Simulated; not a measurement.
# Counting the atoms in a cell of Rb

Rb (space group I4/mmm, No. 139); a = 5.661 Å and c = 5.391 Å. The picture shows the structure after relaxing cell and atoms with PBEsol.

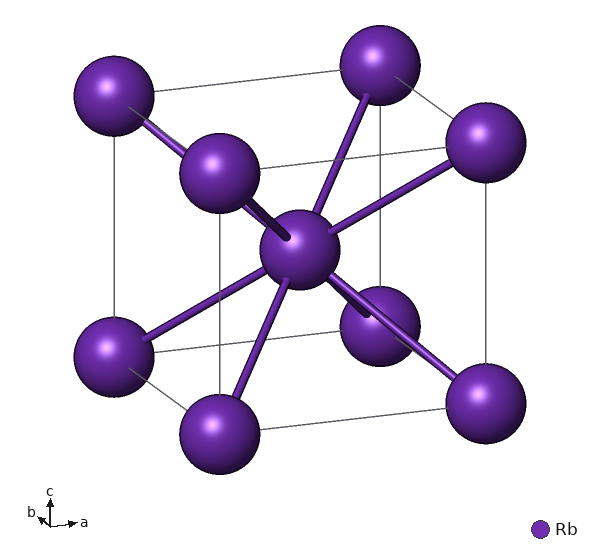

An atom on a face belongs half to this cell, one on an edge a quarter and one at a corner an eighth, since the neighbouring cells share it. That gives:

| element | place | drawn | share of each | atoms |
| --- | --- | --- | --- | --- |
| Rb | at a corner | 8 | 1/8 | 1 |
| Rb | inside | 1 | 1 | 1 |

So the cell holds 2 Rb.

Its volume is 172.77 Å³ and the atoms in it weigh 170.94 u, so the density is 170.94 × 1.6605 / 172.77 = 1.64 g/cm³.

Rb normally takes another structure (Im3̄m).

The underlying crystal structure is not the ambient form of Rb, or its cell was measured under non-ambient conditions.

Run time: 24 s on 4 threads of Arm Neoverse V1, shared host (cell relaxation, PBEsol, Rb, 1 atom, k-mesh 12×12×12, cutoff 625.9 eV).
